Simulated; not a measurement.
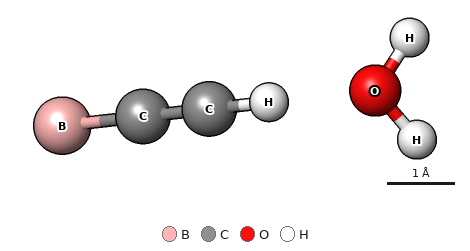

*The starting structure (ball-and-stick view, seen at a tilt).*

Bond lengths as drawn: B–C 1.53 Å, C–C 1.24 Å, C–H 1.10 Å and H–O 0.98 Å.

# Run report: C2H3BO, geometry relaxation

C2H3BO, computed with RKS PBE0-D4/def2-TZVP.

Figures and captions count atoms from 1; the log counts them from 0 in places.

The input
```yaml
crystal:
  periodic: [false, false, false]
  atoms:
    - {symbol: B, position_ang: [-2.002248, -1.787551, 2.355542]}
    - {symbol: C, position_ang: [-1.247323, -0.946603, 1.326454]}
    - {symbol: C, position_ang: [-0.641100, -0.278974, 0.477536]}
    - {symbol: O, position_ang: [0.802469, 1.258314, -1.673241]}
    - {symbol: H, position_ang: [0.207311, 1.471503, -2.416411]}
    - {symbol: H, position_ang: [-0.105272, 0.303327, -0.291617]}
    - {symbol: H, position_ang: [1.499233, 0.718126, -2.091031]}
basis:
  gaussian: {orbitals: def2-TZVP}
hamiltonian: {xc: pbe0, dispersion: d4}
relax: {f_tol: 0.005, max_steps: 200}
```

Hardware: 2 threads of Intel Xeon @ 2.50GHz, 11 GiB of memory available, shared host.

Launched with:
```bash
dft run in.yaml --threads 2 --pin off --events-out ev --progress --plain --max-ram 4352MiB
```

Output
```
Functional definition: PBE0
  name "PBE0"
  cite "Adamo & Barone, J. Chem. Phys. 110, 6158 (1999) doi:10.1063/1.478522"
  cite "Perdew, Burke & Ernzerhof, Phys. Rev. Lett. 77, 3865 (1996) doi:10.1103/PhysRevLett.77.3865"
  parent pbe
  parameter a = 0.25
  parameter kappa = 0.804
  parameter beta = 0.06672455060314922
  exchange = (1 - a)*pbe_x(kappa = kappa, mu = beta*pi^2/3) + a*exact_x
  correlation = pbe_c(beta = beta)
812 factors; their error is unknown
mean field evaluation 1: about -4829.6291 eV, gradient 6.1e1 eV
mean field evaluation 2: about -4824.0297 eV, gradient 8.0e1 eV
mean field evaluation 4: about -4836.5239 eV, gradient 7.9e0 eV
mean field evaluation 8: about -4836.6864 eV, gradient 4.4e-1 eV
mean field evaluation 16: about -4836.6866 eV, gradient 2.4e-5 eV
mean field -4836.68660704 eV, -177.7449543847 hartree, gradient 2.4e-5 eV, S^2 0.000000; 0 other end points of the search recorded, 0 dependent functions left out
the calculation of the forces begins
reference -4836.68663608 eV, -177.7449554521 hartree; 14, 14 occupied and 128, 128 virtual orbitals, 812 factors
relax step   1: F+E_penalty+E_count = -4836.75589856 eV  Δ(F+E_penalty+E_count) = +0.000e0 eV  max|allowed force component| = 1.370e0 eV/Å  Δτ_max = 0.0000 Å  (27 SCF iters, accepted)
these checks for a lower state are left out or cut short: starts, cluster_reference, orbital_swaps, neighbouring_geometries, increment
812 factors; their error is unknown
mean field -4836.71877247 eV, -177.7461364427 hartree, gradient 1.3e-5 eV, S^2 0.000000; 0 other end points of the search recorded, 0 dependent functions left out
the calculation of the forces begins
reference -4836.71880162 eV, -177.7461375137 hartree; 14, 14 occupied and 128, 128 virtual orbitals, 812 factors
relax step   2: F+E_penalty+E_count = -4836.78745491 eV  Δ(F+E_penalty+E_count) = -3.156e-2 eV  max|allowed force component| = 1.679e0 eV/Å  Δτ_max = 0.1280 Å  (33 SCF iters, accepted)
these checks for a lower state are left out or cut short: starts, cluster_reference, orbital_swaps, neighbouring_geometries, increment
812 factors; their error is unknown
mean field -4836.73906826 eV, -177.7468822991 hartree, gradient 2.3e-5 eV, S^2 0.000000; 0 other end points of the search recorded, 0 dependent functions left out
the calculation of the forces begins
reference -4836.73909722 eV, -177.7468833634 hartree; 14, 14 occupied and 128, 128 virtual orbitals, 812 factors
relax step   3: F+E_penalty+E_count = -4836.80766904 eV  Δ(F+E_penalty+E_count) = -2.021e-2 eV  max|allowed force component| = 1.178e0 eV/Å  Δτ_max = 0.0484 Å  (31 SCF iters, accepted)
these checks for a lower state are left out or cut short: starts, cluster_reference, orbital_swaps, neighbouring_geometries, increment
812 factors; their error is unknown
mean field evaluation 32: about -4836.7422 eV, gradient 8.3e-3 eV
mean field -4836.74897705 eV, -177.7472464405 hartree, gradient 1.6e-5 eV, S^2 0.000000; 0 other end points of the search recorded, 0 dependent functions left out
the calculation of the forces begins
reference -4836.74900606 eV, -177.7472475065 hartree; 14, 14 occupied and 128, 128 virtual orbitals, 812 factors
relax step   4: F+E_penalty+E_count = -4836.81699691 eV  Δ(F+E_penalty+E_count) = -9.328e-3 eV  max|allowed force component| = 7.231e-1 eV/Å  Δτ_max = 0.0404 Å  (34 SCF iters, accepted)
these checks for a lower state are left out or cut short: starts, cluster_reference, orbital_swaps, neighbouring_geometries, increment
812 factors; their error is unknown
mean field -4836.75602044 eV, -177.7475052803 hartree, gradient 1.6e-5 eV, S^2 0.000000; 0 other end points of the search recorded, 0 dependent functions left out
the calculation of the forces begins
reference -4836.75604925 eV, -177.7475063389 hartree; 14, 14 occupied and 128, 128 virtual orbitals, 812 factors
relax step   5: F+E_penalty+E_count = -4836.82414990 eV  Δ(F+E_penalty+E_count) = -7.153e-3 eV  max|allowed force component| = 2.412e-1 eV/Å  Δτ_max = 0.0280 Å  (32 SCF iters, accepted)
these checks for a lower state are left out or cut short: starts, cluster_reference, orbital_swaps, neighbouring_geometries, increment
812 factors; their error is unknown
mean field -4836.75793986 eV, -177.7475758176 hartree, gradient 1.6e-5 eV, S^2 0.000000; 0 other end points of the search recorded, 0 dependent functions left out
the calculation of the forces begins
reference -4836.75796853 eV, -177.7475768710 hartree; 14, 14 occupied and 128, 128 virtual orbitals, 812 factors
relax step   6: F+E_penalty+E_count = -4836.82613614 eV  Δ(F+E_penalty+E_count) = -1.986e-3 eV  max|allowed force component| = 4.688e-2 eV/Å  Δτ_max = 0.0272 Å  (33 SCF iters, accepted)
these checks for a lower state are left out or cut short: starts, cluster_reference, orbital_swaps, neighbouring_geometries, increment
812 factors; their error is unknown
mean field -4836.75807563 eV, -177.7475808071 hartree, gradient 1.5e-5 eV, S^2 0.000000; 0 other end points of the search recorded, 0 dependent functions left out
the calculation of the forces begins
reference -4836.75810427 eV, -177.7475818596 hartree; 14, 14 occupied and 128, 128 virtual orbitals, 812 factors
relax step   7: F+E_penalty+E_count = -4836.82630199 eV  Δ(F+E_penalty+E_count) = -1.659e-4 eV  max|allowed force component| = 1.189e-3 eV/Å  Δτ_max = 0.0100 Å  (34 SCF iters, accepted)
these checks for a lower state are left out or cut short: starts, cluster_reference, orbital_swaps, neighbouring_geometries, increment
812 factors; their error is unknown
mean field evaluation 64: about -4836.7581 eV, gradient 1.5e-5 eV
mean field -4836.75808924 eV, -177.7475813071 hartree, gradient 1.5e-5 eV, S^2 0.000000; 0 other end points of the search recorded, 0 dependent functions left out
the calculation of the forces begins
reference -4836.75811785 eV, -177.7475823585 hartree; 14, 14 occupied and 128, 128 virtual orbitals, 812 factors
relax step   8: F+E_penalty+E_count = -4836.82632019 eV  Δ(F+E_penalty+E_count) = -1.820e-5 eV  max|allowed force component| = 1.568e-2 eV/Å  Δτ_max = 0.0103 Å  (34 SCF iters, accepted)
these checks for a lower state are left out or cut short: starts, cluster_reference, orbital_swaps, neighbouring_geometries, increment
812 factors; their error is unknown
mean field -4836.75813959 eV, -177.7475831574 hartree, gradient 1.5e-5 eV, S^2 0.000000; 0 other end points of the search recorded, 0 dependent functions left out
the calculation of the forces begins
reference -4836.75816819 eV, -177.7475842087 hartree; 14, 14 occupied and 128, 128 virtual orbitals, 812 factors
relax step   9: F+E_penalty+E_count = -4836.82634244 eV  Δ(F+E_penalty+E_count) = -2.226e-5 eV  max|allowed force component| = 1.281e-2 eV/Å  Δτ_max = 0.0066 Å  (34 SCF iters, accepted)
these checks for a lower state are left out or cut short: starts, cluster_reference, orbital_swaps, neighbouring_geometries, increment
812 factors; their error is unknown
mean field -4836.75814495 eV, -177.7475833544 hartree, gradient 1.5e-5 eV, S^2 0.000000; 0 other end points of the search recorded, 0 dependent functions left out
the calculation of the forces begins
reference -4836.75817355 eV, -177.7475844056 hartree; 14, 14 occupied and 128, 128 virtual orbitals, 812 factors
relax step  10: F+E_penalty+E_count = -4836.82635342 eV  Δ(F+E_penalty+E_count) = -1.098e-5 eV  max|allowed force component| = 8.005e-3 eV/Å  Δτ_max = 0.0042 Å  (34 SCF iters, accepted)
these checks for a lower state are left out or cut short: starts, cluster_reference, orbital_swaps, neighbouring_geometries, increment
812 factors; their error is unknown
mean field -4836.75815168 eV, -177.7475836019 hartree, gradient 1.5e-5 eV, S^2 0.000000; 0 other end points of the search recorded, 0 dependent functions left out
the calculation of the forces begins
reference -4836.75818028 eV, -177.7475846529 hartree; 14, 14 occupied and 128, 128 virtual orbitals, 812 factors
relax step  11: F+E_penalty+E_count = -4836.82635580 eV  Δ(F+E_penalty+E_count) = -2.381e-6 eV  max|allowed force component| = 4.901e-3 eV/Å  Δτ_max = 0.0030 Å  (34 SCF iters, accepted)
812 factors; their error is unknown
mean field evaluation 96: about -4836.4881 eV, gradient 9.9e0 eV
```

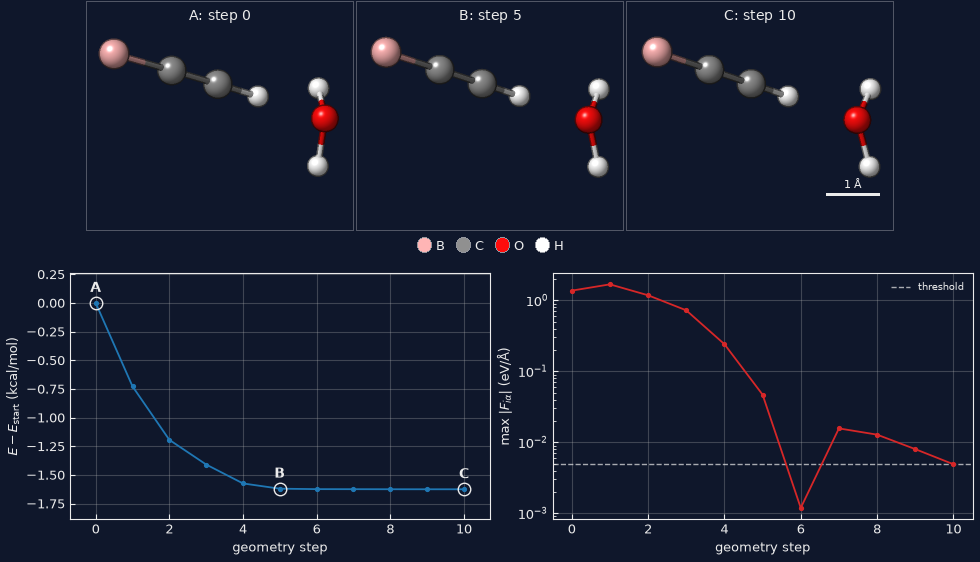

*Frames of the relaxation (ball-and-stick view, seen at a tilt) above the curves, on which the letters mark them (the first geometry is step 0 here and step 1 in the log).*

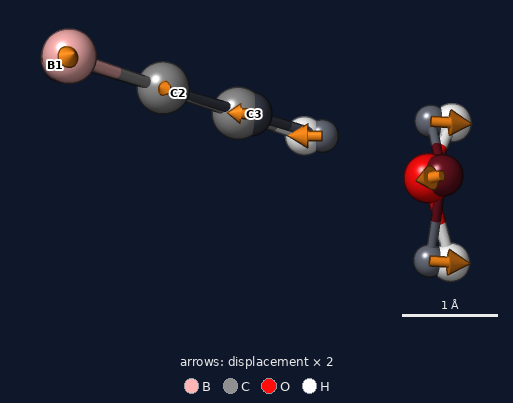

*Start (faint) and end (solid) with the displacements as orange arrows, magnified 2 times (ball-and-stick view, seen at a tilt). The two geometries are laid on each other by the best rigid fit.*

Over 10 geometry steps the energy falls by 1.62 kcal/mol. The largest force component goes from 1.4 to 0.0049 eV/Å. The largest moves after the best rigid fit, 0.23 Å, are those of H5 and H7. By element the largest moves are H 0.23 Å, O 0.18 Å, B 0.15 Å, C 0.12 Å. Among the contacts that change: C3–H6 1.104 → 1.078 Å, C2–C3 1.239 → 1.213 Å, O4–H5 0.976 → 0.960 Å, B1–C2 1.528 → 1.517 Å. Among the angles that change: H5–O4–H7 103.3° → 105.8°. (Atoms are counted from 1 in the order of the input.)

```
mean field -4836.75815168 eV, -177.7475836019 hartree, gradient 1.5e-5 eV, S^2 0.000000; 1 other end points of the search recorded, 0 dependent functions left out
the calculation of the forces begins
reference -4836.75818028 eV, -177.7475846529 hartree; 14, 14 occupied and 128, 128 virtual orbitals, 812 factors
Total energy: -4836.82638440 eV, -177.7500911081 hartree
Atom 0 at    -1.996512    -1.722765     2.489900 Å, force    -0.000663    -0.000677     0.000906 eV/Å
Atom 1 at    -1.279917    -0.978593     1.379286 Å, force     0.000172     0.000398     0.000644 eV/Å
Atom 2 at    -0.706685    -0.383587     0.490888 Å, force     0.001155     0.000732    -0.003252 eV/Å
Atom 3 at     0.750603     1.122353    -1.783052 Å, force     0.002077     0.001514    -0.004901 eV/Å
Atom 4 at     0.326282     1.657222    -2.457765 Å, force     0.001456    -0.002152     0.003029 eV/Å
Atom 5 at    -0.198613     0.141557    -0.301738 Å, force    -0.000715    -0.000536     0.001791 eV/Å
Atom 6 at     1.617911     0.901955    -2.130286 Å, force    -0.003482     0.000721     0.001784 eV/Å
Dipole moment:     0.659839     0.630606    -1.148250 e Å
```

Trajectory as extended XYZ (Å, eV, eV/Å), 11 frames, from step=1 to step=11
```
7
Properties=species:S:1:pos:R:3:forces:R:3 step=1 energy=-4836.75590
B    -2.0022   -1.7876    2.3555    0.1511   0.1696  -0.2019
C    -1.2473   -0.9466    1.3265    0.9689   1.0624  -1.3697
C    -0.6411   -0.2790    0.4775   -0.8089  -0.8932   1.1254
O     0.8025    1.2583   -1.6732    0.0780  -0.3164  -1.0553
H     0.2073    1.4715   -2.4164    0.3689  -0.0501   0.5783
H    -0.1053    0.3033   -0.2916   -0.3541  -0.3719   0.5410
H     1.4992    0.7181   -2.0910   -0.4039   0.3997   0.3823
7
Properties=species:S:1:pos:R:3:forces:R:3 step=2 energy=-4836.78745
B    -2.0124   -1.7867    2.3984    0.0632   0.0716  -0.0825
C    -1.2648   -0.9612    1.3619   -0.0187  -0.0207   0.0242
C    -0.6734   -0.3160    0.5200    0.1111   0.1171  -0.1680
O     0.7704    1.1871   -1.7125    0.4206   0.0115  -1.6790
H     0.2780    1.5579   -2.4790    0.3359  -0.3054   0.9626
H    -0.1476    0.2498   -0.2477   -0.1792  -0.1940   0.2585
H     1.5629    0.8073   -2.1538   -0.7329   0.3200   0.6843
7
Properties=species:S:1:pos:R:3:forces:R:3 step=3 energy=-4836.80767
B    -2.0075   -1.7663    2.4271    0.0316   0.0363  -0.0397
C    -1.2684   -0.9636    1.3704   -0.0062  -0.0049   0.0117
C    -0.6834   -0.3362    0.5115   -0.0131  -0.0220   0.0000
O     0.7562    1.1526   -1.7355    0.3875   0.1617  -1.1779
H     0.2968    1.5979   -2.4738    0.2368  -0.3150   0.6827
H    -0.1674    0.2092   -0.2651   -0.0331  -0.0327   0.0562
H     1.5867    0.8446   -2.1475   -0.6035   0.1766   0.4669
7
Properties=species:S:1:pos:R:3:forces:R:3 step=4 energy=-4836.81700
B    -2.0164   -1.7693    2.4572    0.1207   0.1312  -0.1718
C    -1.2781   -0.9749    1.3824    0.0363   0.0378  -0.0579
C    -0.6942   -0.3526    0.5155   -0.1846  -0.2008   0.2647
O     0.7775    1.1797   -1.7567    0.2131   0.0584  -0.7231
H     0.3074    1.6100   -2.4889    0.1692  -0.1955   0.4378
H    -0.1807    0.1891   -0.2600    0.0336   0.0382  -0.0439
H     1.5978    0.8561   -2.1623   -0.3883   0.1308   0.2942
7
Properties=species:S:1:pos:R:3:forces:R:3 step=5 energy=-4836.82415
B    -2.0062   -1.7497    2.4628    0.0174   0.0198  -0.0220
C    -1.2768   -0.9734    1.3805    0.0213   0.0231  -0.0322
C    -0.6979   -0.3629    0.5055   -0.1678  -0.1823   0.2412
O     0.7728    1.1686   -1.7639    0.0588   0.0100  -0.1904
H     0.3084    1.6224   -2.4755    0.0875  -0.0784   0.1272
H    -0.1904    0.1670   -0.2742    0.1353   0.1470  -0.1936
H     1.6030    0.8661   -2.1479   -0.1526   0.0607   0.0698
7
Properties=species:S:1:pos:R:3:forces:R:3 step=6 energy=-4836.82614
B    -2.0035   -1.7430    2.4681    0.0032   0.0043  -0.0021
C    -1.2774   -0.9745    1.3800   -0.0016  -0.0025  -0.0008
C    -0.7000   -0.3678    0.5022   -0.0029  -0.0035   0.0038
O     0.7609    1.1452   -1.7712   -0.0089  -0.0068   0.0170
H     0.3169    1.6327   -2.4678   -0.0392   0.0280  -0.0182
H    -0.1889    0.1657   -0.2827    0.0024   0.0028  -0.0031
H     1.6050    0.8799   -2.1415    0.0469  -0.0223   0.0033
7
Properties=species:S:1:pos:R:3:forces:R:3 step=7 energy=-4836.82630
B    -2.0007   -1.7359    2.4743    0.0007   0.0011   0.0000
C    -1.2781   -0.9763    1.3780   -0.0003  -0.0005   0.0000
C    -0.7015   -0.3721    0.4980    0.0000  -0.0002  -0.0003
O     0.7568    1.1367   -1.7744   -0.0006  -0.0012  -0.0003
H     0.3180    1.6403   -2.4637    0.0002   0.0010   0.0002
H    -0.1909    0.1600   -0.2885   -0.0007  -0.0011   0.0001
H     1.6095    0.8854   -2.1365    0.0007   0.0007   0.0003
7
Properties=species:S:1:pos:R:3:forces:R:3 step=8 energy=-4836.82632
B    -1.9982   -1.7291    2.4814   -0.0031  -0.0032   0.0047
C    -1.2790   -0.9777    1.3776   -0.0010  -0.0009   0.0025
C    -0.7037   -0.3773    0.4943    0.0102   0.0107  -0.0157
O     0.7531    1.1283   -1.7790   -0.0064  -0.0044   0.0156
H     0.3210    1.6487   -2.4600    0.0100  -0.0010  -0.0065
H    -0.1938    0.1523   -0.2947   -0.0068  -0.0077   0.0090
H     1.6138    0.8928   -2.1323   -0.0028   0.0064  -0.0096
7
Properties=species:S:1:pos:R:3:forces:R:3 step=9 energy=-4836.82634
B    -1.9979   -1.7265    2.4864    0.0040   0.0042  -0.0064
C    -1.2798   -0.9785    1.3788    0.0019   0.0025  -0.0013
C    -0.7053   -0.3804    0.4931   -0.0030  -0.0038   0.0028
O     0.7516    1.1245   -1.7822    0.0021   0.0016  -0.0050
H     0.3242    1.6539   -2.4594    0.0107  -0.0075   0.0057
H    -0.1964    0.1469   -0.2977   -0.0030  -0.0032   0.0045
H     1.6166    0.8982   -2.1318   -0.0128   0.0062  -0.0003
7
Properties=species:S:1:pos:R:3:forces:R:3 step=10 energy=-4836.82635
B    -1.9970   -1.7243    2.4882    0.0004   0.0005  -0.0008
C    -1.2798   -0.9784    1.3790    0.0004   0.0008   0.0008
C    -0.7060   -0.3821    0.4917   -0.0003  -0.0011  -0.0016
O     0.7511    1.1236   -1.7822    0.0035   0.0025  -0.0080
H     0.3253    1.6555   -2.4584    0.0044  -0.0046   0.0054
H    -0.1976    0.1438   -0.3001   -0.0008  -0.0005   0.0018
H     1.6171    0.9001   -2.1309   -0.0076   0.0024   0.0024
7
Properties=species:S:1:pos:R:3:forces:R:3 step=11 energy=-4836.82636
B    -1.9965   -1.7228    2.4899   -0.0007  -0.0007   0.0009
C    -1.2799   -0.9786    1.3793    0.0002   0.0004   0.0006
C    -0.7067   -0.3836    0.4909    0.0012   0.0007  -0.0033
O     0.7506    1.1224   -1.7831    0.0021   0.0015  -0.0049
H     0.3263    1.6572   -2.4578    0.0015  -0.0022   0.0030
H    -0.1986    0.1416   -0.3017   -0.0007  -0.0005   0.0018
H     1.6179    0.9020   -2.1303   -0.0035   0.0007   0.0018
```

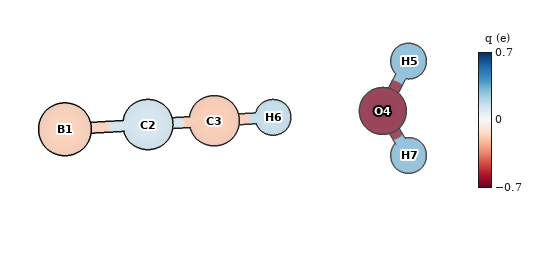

*Mulliken charges, as the colour of each atom (ball-and-stick view, seen at an oblique angle; atoms are numbered from 1 in the order of the input).*

By element: B −0.16, C −0.18 to +0.13, O −0.66 and H +0.19 to +0.34 e.

Results in brief

- outcome: converged
- total energy: −4836.8264 eV
- mean-field energy: −4836.7582 eV
- dispersion energy: −0.0682 eV
- SCF solution under orbital rotations: stable
- largest force (length of the vector) at the end: 0.006 eV/Å
- dipole moment: 7.05 D
- wall time: 38 s (CPU time 71 s)
- peak memory: 0.36 GiB
